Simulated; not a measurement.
# Run report: Mo12Cl, geometry relaxation (part 1 of 2)

System: Mo12Cl (slab, 13 atoms in the cell).
Method: DFT PBE, scalar-relativistic, plane waves, PAW, PAW set soft_1, no spin polarisation.

The structure derives from an entry of the Crystallography Open Database. The input holds or restrains some coordinates. Forces given for the steps count only the free coordinates. Figures and captions count atoms from 1; the log counts them from 0 in places.

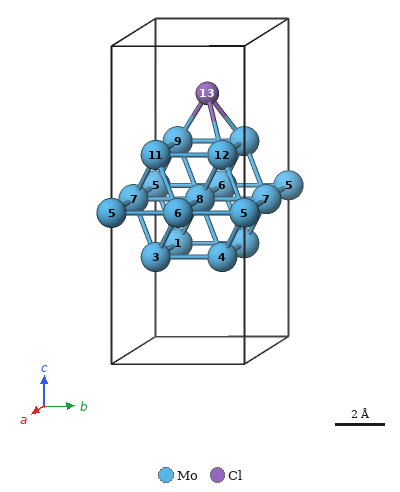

Figure 1. The input geometry (ball-and-stick view of the cell of the calculation, with the vacuum cut short, seen slightly off an axis; atoms are numbered from 1 in the order of the input). An atom can appear more than once, as a periodic image.

### Input
```yaml
crystal:
  lattice:
    - [5.4740909335, 0.0, 0.0]
    - [-1.8246969778, 5.1610224265, 0.0]
    - [0.0, 0.0, 19.8082441086]
  atoms:
    - { symbol: Mo, position: [0.25, 0.25, 0.2019361221] }
    - { symbol: Mo, position: [0.25, 0.75, 0.2019361221] }
    - { symbol: Mo, position: [0.75, 0.25, 0.2019361221] }
    - { symbol: Mo, position: [0.75, 0.75, 0.2019361221] }
    - { symbol: Mo, position: [0.0, 0.0, 0.3106875862] }
    - { symbol: Mo, position: [0.0, 0.5, 0.3106875862] }
    - { symbol: Mo, position: [0.5, 0.0, 0.3106875862] }
    - { symbol: Mo, position: [0.5, 0.5, 0.3106875862] }
    - { symbol: Mo, position: [0.25, 0.25, 0.4194336491] }
    - { symbol: Mo, position: [0.25, 0.75, 0.4194336491] }
    - { symbol: Mo, position: [0.75, 0.25, 0.4194336491] }
    - { symbol: Mo, position: [0.75, 0.75, 0.4194336491] }
    - { symbol: Cl, position: [0.3333333333, 0.5, 0.526099142] }
basis:
  ecutwfc: 420
kpoints:
  mp_grid: { grid: [5, 5, 1] }
hamiltonian:
  xc: pbe
  pseudopotentials: { kind: paw, paw: { folder: soft_1 } }
scf:
  occupations: { method: gaussian, width: 0.1 }
output:
  forces: true
  eigenvalues: true
relax:
  adjacent_minimum: "off"
  f_tol: 0.025
  max_steps: 16
  constraints:
    - { sites: [0, 1, 2, 3, 4, 5, 6, 7, 8, 9, 10, 11] }
    - { sites: [12], fix: xy }
efield:
  axis: 3
  dipole_correction: true
  ramp_width: 0.04
```

Run on 4 threads of Arm Neoverse V1, 24 GiB of memory available, shared host.

Launched with:
```bash
dft run input.yaml --threads 4 --pin off --max-ram 12288MiB --backend cpu --events-out ev --progress --plain --runs-dir out
```

### What the program printed
```
Engine: dft, aarch64-unknown-linux-gnu
Pseudopotentials: kind: paw
Pseudopotential: Mo, paw, valence charge 14, recommended cutoff 420 eV (normal), [file]
Pseudopotential: Cl, paw, valence charge 7, recommended cutoff 420 eV (normal), [file]
Functional definition: PBE
  parameter kappa = 0.804
  parameter beta = 0.06672455060314922
  exchange = pbe_x(kappa = kappa, mu = beta*pi^2/3)
  correlation = pbe_c(beta = beta)
Crystal: 13 atoms, lattice volume = 559.621 Å³
Basis set: ecut = 420 eV, 10923 PW (Γ), exchange–correlation on 80×80×270 points (8 copies of the dense FFT grid, shifted against one another)
Bands: 105, of which v1, the nominal top of the filled ones, is band 88 counted from 1 (87 counted from 0)
Symmetry: 1 space group operations
Space group: P1 (ITA 1), of the structure as read, at distance tolerance 8.2e-5 Å
k-points: 13 of 25 (time reversal used)
Non-local potential: Mo, projectors of the file, l = 0: 3, l = 1: 2, l = 2: 2, l = 3: 1
Non-local potential: Cl, projectors of the file, l = 0: 2, l = 1: 2, l = 2: 1
PAW form: soft (Blöchl's): semilocal exchange-correlation on the pseudo side does not see the compensation charge
PAW one-centre angular grid: Mo, 590 points (default); XC on 64 Gauss nodes
PAW one-centre angular grid: Cl, 110 points (default); XC on 64 Gauss nodes
Initial density: superposition of atomic densities (neutral atoms: chi_scale 0, normalization atom)
Initial wavefunctions: pseudopotential atomic-orbital guess
Functional: x = pbe(κ = 0.804, μ = 0.2195149727645171), c = pbe(β = 0.06672455060314922)
SCF iter   1: F=—  HF=-60553.682870 eV  |F-HF|=—  |Δ(HF+E_count)|=         —  Δρ=6.02e-2  dr2=4.49e1  ethr=3.10e-3  p=-0.000 e·Å  D=-3.00e-7 V/Å  ΔV_dip=0.00 eV  dr2_dipole=8.68e-3  V_vac-E_F(+/−)=6.08/6.08 eV  ⟨swp⟩=9.5  Hψ=6848  notcnv=0
efield: sawtooth ramp at fractional position 0.8440 (placed from the atoms, in the widest stretch of the axis that holds none; the zero of the levels goes with the place), width 0.0400; the density the first Hamiltonian is built on has a dipole p = -0.000 e·Å; the dipole correction subtracts the counter field D = -3.00e-7 V/Å, which shifts the + side's vacuum level by +0.00 eV against the − side's; the planar-averaged density in the ramp window peaks in size at 7.2e-7 e/Å³
preconditioner: auto → LDOS  [metal: Δε(μ)=0.007 eV  Ē_g=4.637 eV  σ=0.100 eV  W_gap=0.04  n_scr=94 (ndim 8)  ℏωp=14.0 eV  f_vac=0.541  D(μ)=17.56/eV (n_scr^D=122)  β→1.0]
SCF iter   2: F=—  HF=-60546.303015 eV  |F-HF|=—  |Δ(HF+E_count)|=    7.38e0  Δρ=3.93e-2  dr2=1.21e1  ethr=3.10e-3  p=0.045 e·Å  D=1.45e-2 V/Å  ΔV_dip=-0.29 eV  dr2_dipole=1.49e-3  V_vac-E_F(+/−)=4.80/5.09 eV  ⟨swp⟩=3.9  Hψ=3485  notcnv=0  defer=92
SCF iter   3: F=—  HF=-60544.549124 eV  |F-HF|=—  |Δ(HF+E_count)|=    1.75e0  Δρ=8.45e-3  dr2=8.13e-1  ethr=3.10e-3  p=0.010 e·Å  D=3.13e-3 V/Å  ΔV_dip=-0.06 eV  dr2_dipole=1.03e-4  V_vac-E_F(+/−)=5.04/5.10 eV  ⟨swp⟩=3.1  Hψ=2956  notcnv=0  defer=97
SCF iter   4: F=—  HF=-60544.422095 eV  |F-HF|=—  |Δ(HF+E_count)|=   1.27e-1  Δρ=2.47e-3  dr2=4.06e-2  ethr=4.65e-4  p=-0.009 e·Å  D=-3.04e-3 V/Å  ΔV_dip=0.06 eV  dr2_dipole=5.64e-5  V_vac-E_F(+/−)=4.93/4.87 eV  ⟨swp⟩=3.3  Hψ=2714  notcnv=0  defer=97
SCF iter   5: F=—  HF=-60544.422035 eV  |F-HF|=—  |Δ(HF+E_count)|=   6.00e-5  Δρ=9.23e-4  dr2=7.72e-3  ethr=2.32e-5  p=-0.014 e·Å  D=-4.68e-3 V/Å  ΔV_dip=0.09 eV  dr2_dipole=4.12e-5  V_vac-E_F(+/−)=4.87/4.78 eV  ⟨swp⟩=2.8  Hψ=2503  notcnv=0  defer=97
SCF iter   6: F=—  HF=-60544.423781 eV  |F-HF|=—  |Δ(HF+E_count)|=   1.75e-3  Δρ=3.95e-4  dr2=2.22e-3  ethr=4.41e-6  p=-0.022 e·Å  D=-7.02e-3 V/Å  ΔV_dip=0.14 eV  dr2_dipole=1.25e-5  V_vac-E_F(+/−)=4.86/4.72 eV  ⟨swp⟩=3.1  Hψ=2579  notcnv=0  defer=97
SCF iter   7: F=—  HF=-60544.423646 eV  |F-HF|=—  |Δ(HF+E_count)|=   1.35e-4  Δρ=1.42e-4  dr2=1.90e-4  ethr=1.27e-6  p=-0.025 e·Å  D=-8.02e-3 V/Å  ΔV_dip=0.16 eV  dr2_dipole=5.74e-6  V_vac-E_F(+/−)=4.85/4.69 eV  ⟨swp⟩=2.0  Hψ=1955  notcnv=0  defer=97
SCF iter   8: F=—  HF=-60544.423708 eV  |F-HF|=—  |Δ(HF+E_count)|=   6.24e-5  Δρ=5.94e-5  dr2=3.31e-5  ethr=1.09e-7  p=-0.026 e·Å  D=-8.50e-3 V/Å  ΔV_dip=0.17 eV  dr2_dipole=5.50e-7  V_vac-E_F(+/−)=4.85/4.68 eV  ⟨swp⟩=2.9  Hψ=2323  notcnv=0  defer=97
SCF iter   9: F=-60544.423723 eV  HF=-60544.423721 eV  |F-HF|=1.29e-6  |Δ(HF+E_count)|=   1.34e-5  Δρ=1.93e-5  dr2=3.22e-6  ethr=8.93e-9  p=-0.027 e·Å  D=-8.82e-3 V/Å  ΔV_dip=0.17 eV  dr2_dipole=2.73e-8  V_vac-E_F(+/−)=4.85/4.67 eV  ⟨swp⟩=15.5  Hψ=6954  notcnv=0
SCF 1 converged in 9 iterations: F = -60544.423723 eV  dr2 = 3.22e-6
  greatest PAW one-centre occupation: 0.999 electrons in one spin orbital (limit 2), on the Mo atom at site 6 (counted from 0), in its partial waves of l = 0
relax step   1: F+E_penalty+E_count = -60544.42372274 eV  Δ(F+E_penalty+E_count) = +0.000e0 eV  max|allowed force component| = 4.840e-1 eV/Å  Δτ_max = 0.0000 Å  (9 SCF iters, dr2 threshold 1.56e-5 eV, accepted)
Initial density: handed on by an earlier stage of this run
Initial wavefunctions: those handed on with the density
iter 1 solved again at ethr=1.44e-5 eV; its pass at ethr=3.10e-3 eV (dr2=2.51e-2 eV) is discarded
SCF iter   1: F=—  HF=-60544.444067 eV  |F-HF|=—  |Δ(HF+E_count)|=         —  Δρ=1.20e-3  dr2=2.41e-2  ethr=1.44e-5  p=-0.027 e·Å  D=-8.82e-3 V/Å  ΔV_dip=0.17 eV  dr2_dipole=6.50e-3  V_vac-E_F(+/−)=4.84/4.67 eV  ⟨swp⟩=2.9  Hψ=4046  notcnv=0  defer=87
efield: sawtooth ramp at fractional position 0.8440 (handed on by an earlier solve), width 0.0400; the density the first Hamiltonian is built on has a dipole p = -0.027 e·Å; the dipole correction subtracts the counter field D = -8.82e-3 V/Å, which shifts the + side's vacuum level by +0.17 eV against the − side's; the planar-averaged density in the ramp window peaks in size at 5.6e-6 e/Å³
preconditioner: auto → LDOS  [metal: Δε(μ)=0.003 eV  Ē_g=4.222 eV  σ=0.100 eV  W_gap=0.02  n_scr=94 (ndim 8)  ℏωp=14.0 eV  f_vac=0.552  D(μ)=11.79/eV (n_scr^D=66)  β→1.0]
SCF iter   2: F=—  HF=-60544.440783 eV  |F-HF|=—  |Δ(HF+E_count)|=   3.28e-3  Δρ=6.87e-4  dr2=4.41e-3  ethr=1.38e-5  p=-0.007 e·Å  D=-2.34e-3 V/Å  ΔV_dip=0.05 eV  dr2_dipole=2.70e-5  V_vac-E_F(+/−)=4.71/4.67 eV  ⟨swp⟩=3.0  Hψ=1810  notcnv=0  defer=87
SCF iter   3: F=—  HF=-60544.440280 eV  |F-HF|=—  |Δ(HF+E_count)|=   5.03e-4  Δρ=3.16e-4  dr2=1.25e-3  ethr=2.52e-6  p=-0.011 e·Å  D=-3.72e-3 V/Å  ΔV_dip=0.07 eV  dr2_dipole=3.35e-7  V_vac-E_F(+/−)=4.74/4.67 eV  ⟨swp⟩=3.0  Hψ=2513  notcnv=0  defer=87
SCF iter   4: F=—  HF=-60544.440021 eV  |F-HF|=—  |Δ(HF+E_count)|=   2.59e-4  Δρ=8.61e-5  dr2=1.06e-4  ethr=7.15e-7  p=-0.010 e·Å  D=-3.09e-3 V/Å  ΔV_dip=0.06 eV  dr2_dipole=4.11e-11  V_vac-E_F(+/−)=4.73/4.67 eV  ⟨swp⟩=2.2  Hψ=1932  notcnv=0  defer=87
SCF iter   5: F=-60544.440003 eV  HF=-60544.440010 eV  |F-HF|=6.75e-6  |Δ(HF+E_count)|=   1.12e-5  Δρ=2.95e-5  dr2=1.14e-5  ethr=8.37e-9  p=-0.009 e·Å  D=-2.83e-3 V/Å  ΔV_dip=0.06 eV  dr2_dipole=1.37e-7  V_vac-E_F(+/−)=4.72/4.67 eV  ⟨swp⟩=12.3  Hψ=7462  notcnv=0
SCF 2 converged in 5 iterations: F = -60544.440003 eV  dr2 = 1.14e-5
relax step   2: F+E_penalty+E_count = -60544.44000324 eV  Δ(F+E_penalty+E_count) = -1.628e-2 eV  max|allowed force component| = 1.234e-2 eV/Å  Δτ_max = 0.0670 Å  (5 SCF iters, dr2 threshold 1.46e-5 eV, accepted)
iter 1 solved again at ethr=6.48e-9 eV; its pass at ethr=3.10e-3 eV (dr2=1.13e-5 eV) is discarded
SCF iter   1: F=—  HF=-60544.439953 eV  |F-HF|=—  |Δ(HF+E_count)|=         —  Δρ=2.95e-5  dr2=1.13e-5  ethr=6.48e-9  p=-0.009 e·Å  D=-2.83e-3 V/Å  ΔV_dip=0.06 eV  dr2_dipole=1.31e-7  V_vac-E_F(+/−)=4.72/4.67 eV  ⟨swp⟩=1.0  Hψ=3250  notcnv=0
efield: sawtooth ramp at fractional position 0.8440 (handed on by an earlier solve), width 0.0400; the density the first Hamiltonian is built on has a dipole p = -0.009 e·Å; the dipole correction subtracts the counter field D = -2.83e-3 V/Å, which shifts the + side's vacuum level by +0.06 eV against the − side's; the planar-averaged density in the ramp window peaks in size at 5.5e-6 e/Å³
preconditioner: auto → LDOS  [metal: Δε(μ)=0.003 eV  Ē_g=4.232 eV  σ=0.100 eV  W_gap=0.02  n_scr=94 (ndim 8)  ℏωp=14.0 eV  f_vac=0.552  D(μ)=11.65/eV (n_scr^D=66)  β→1.0]
SCF iter   2: F=—  HF=-60544.440013 eV  |F-HF|=—  |Δ(HF+E_count)|=   6.01e-5  Δρ=2.85e-5  dr2=1.36e-5  ethr=6.48e-9  p=-0.009 e·Å  D=-2.78e-3 V/Å  ΔV_dip=0.06 eV  dr2_dipole=1.05e-7  V_vac-E_F(+/−)=4.72/4.67 eV  ⟨swp⟩=2.1  Hψ=2259  notcnv=0
SCF iter   3: F=—  HF=-60544.440011 eV  |F-HF|=—  |Δ(HF+E_count)|=   2.19e-6  Δρ=8.33e-6  dr2=1.03e-6  ethr=6.48e-9  p=-0.009 e·Å  D=-2.78e-3 V/Å  ΔV_dip=0.06 eV  dr2_dipole=2.96e-8  V_vac-E_F(+/−)=4.72/4.67 eV  ⟨swp⟩=2.0  Hψ=2165  notcnv=0
SCF iter   4: F=—  HF=-60544.440011 eV  |F-HF|=—  |Δ(HF+E_count)|=   7.92e-9  Δρ=3.25e-6  dr2=1.22e-7  ethr=5.90e-10  p=-0.009 e·Å  D=-2.77e-3 V/Å  ΔV_dip=0.05 eV  dr2_dipole=9.50e-13  V_vac-E_F(+/−)=4.72/4.67 eV  ⟨swp⟩=2.9  Hψ=2340  notcnv=0
SCF iter   5: F=-60544.440011 eV  HF=-60544.440011 eV  |F-HF|=6.62e-10  |Δ(HF+E_count)|=   3.24e-9  Δρ=6.19e-7  dr2=4.03e-9  ethr=5.71e-11  p=-0.009 e·Å  D=-2.77e-3 V/Å  ΔV_dip=0.05 eV  dr2_dipole=4.50e-10  V_vac-E_F(+/−)=4.72/4.67 eV  ⟨swp⟩=6.0  Hψ=5177  notcnv=0
SCF 3 converged in 5 iterations: F = -60544.440011 eV  dr2 = 4.03e-9
relax step   3: F+E_penalty+E_count = -60544.44001055 eV  Δ(F+E_penalty+E_count) = -7.313e-6 eV  max|allowed force component| = 1.416e-2 eV/Å  Δτ_max = 0.0000 Å  (5 SCF iters, accepted)
```

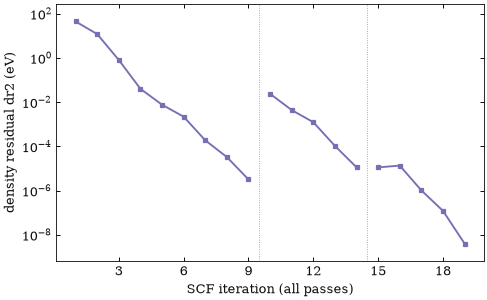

Figure 2. Convergence of the self-consistent field: density residual dr2 against the SCF iteration. The dotted lines part the SCF passes of the relaxation: geometry steps, rejected trials and re-solves on a re-selected basis. The passes take 9, 5 and 5 iterations.

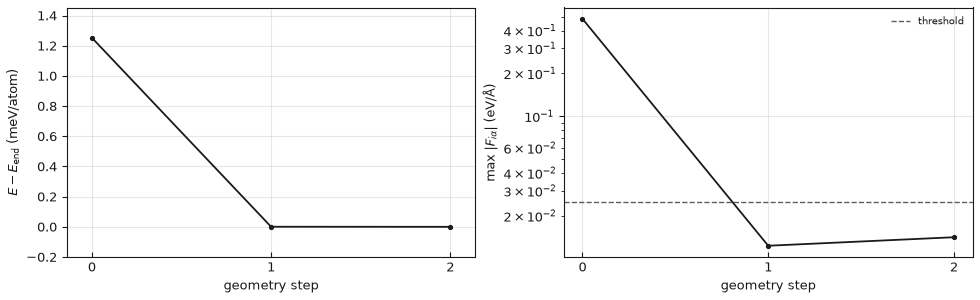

Figure 3. Progress of the restrained relaxation, step by step (the first geometry is step 0 here and step 1 in the log).

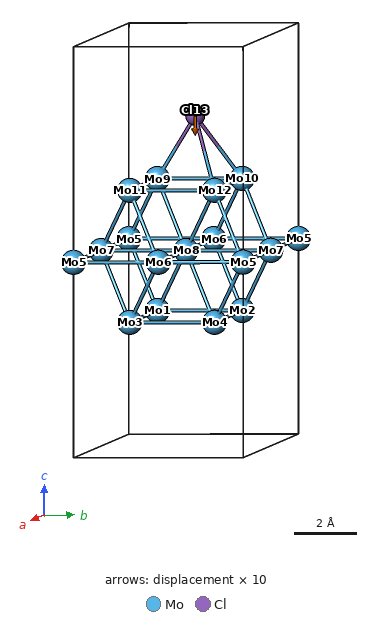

Figure 4. The starting structure with the displacements as orange arrows, magnified 10 times (ball-and-stick view of the cell of the calculation, with the vacuum cut short, seen slightly off an axis). Cl13 moves most: 0.067 Å. Mo stays in place. The cell stays as it was. Among the contacts that change: Mo9–Cl13 2.476 → 2.419 Å, Mo10–Cl13 2.638 → 2.585 Å, Mo12–Cl13 3.075 → 3.030 Å. The energy falls by 1.3 meV per atom in 2 geometry steps. Largest force component: 0.48 eV/Å at the start, 0.014 eV/Å at the end. (Atoms are counted from 1 in the order of the input.)

```
SCF converged after 5 iterations
Free energy (F): -60544.440011 eV
Harris-Foulkes:  -60544.440011 eV  (|F-HF|=6.62e-10)
Internal energy: -60544.381742 eV  (E = F + TS)
E sigma→0 (E₀):  -60544.410877 eV
Entropy (-TS):   -0.058268 eV (-4.482 meV/atom)
Fermi energy:    4.417817 eV
Dipole field:    D = -0.002786 V/Å  (p = -0.008616 e·Å, saw-weighted, corrected)
Work function:   Φ+ = 4.7235 eV   Φ− = 4.6683 eV
Levels:          The Fermi level and band energies are counted from a zero that moves with the ramp; work functions are not
--- Per-component energies (eV) ---
  E_band       = -3456.001509
  E_kinetic    = 5205.468736
  E_local      = -151002.119708  (includes V_loc(G=0)·N_el)
  E_nonlocal   = 1819.614017
  E_hartree    = 72591.142447
  E_xc         = -2210.802132
  E_vxc        = -2737.436424  (∫ρ·V_xc dr)
  E_paw        = -39203.293480  (= ΣΔE_a)
  E_vpaw       = -1923.385845  (= ΣTr[D̂ρ^β])
  E_aug_tail   = 0.000701  (compensation charges beyond the density's cutoff)
  E_efield     = 0.000012  (sawtooth field / dipole correction)
  E_vefield    = -0.433091  (∫n·V_field dr)
  E_ewald      = 52255.607665
  E_smearing   = -0.058268  (= −TS)
  E_closure    = 0.000000  (closes the sum)
  Σ components = -60544.440011   (vs F -60544.440011, Δ=0.00e0)
```

Time and hardware: the PBE relaxation behind this (13 atoms in its input) took 79 s (wall time) on 4 threads of Arm Neoverse V1. The machine was shared with other jobs. The program was a development build.
